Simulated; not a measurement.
# ZrRuAs: crystal structure

ZrRuAs in the hexagonal space group P6̄2m; a = 6.624 Å and c = 3.934 Å. Cell and atoms were relaxed with PBE.

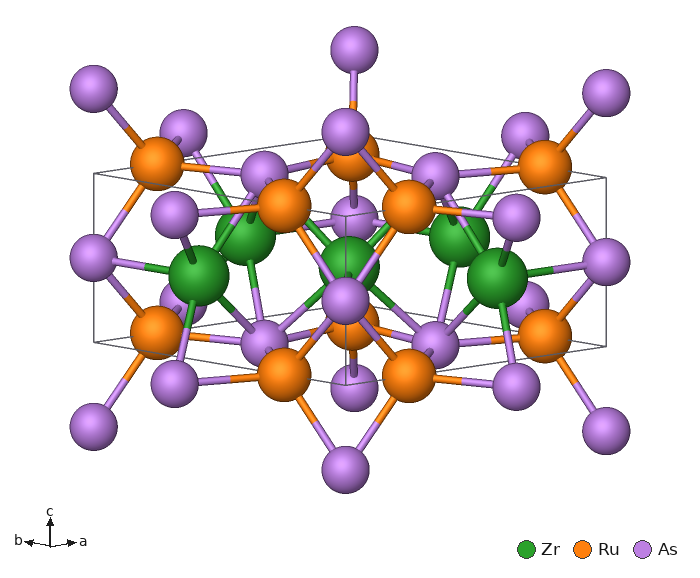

The frame is the conventional cell. Atoms beyond the cell are drawn where they complete the neighbours of those inside.

Around each Zr lie five As, at the corners of a square pyramid, 2.77–2.80 Å away. Around each Ru lie four As, at the corners of a distorted tetrahedron, 2.54–2.56 Å away. The ZrAs₅ square pyramids share edges and corners with one another. The RuAs₄ tetrahedra share edges and corners with one another. The bonds link all atoms into one three-dimensional net.

The conventional cell holds 3 formula units in 149.5 Å³, which makes a density of 8.90 g/cm³.

Cost of the run (cell relaxation, PBE, ZrAsRu, 9 atoms, k-mesh 9×9×10, cutoff 420 eV): 99 s of wall time on 4 threads of Intel Xeon Platinum 8488C (Sapphire Rapids), shared host.
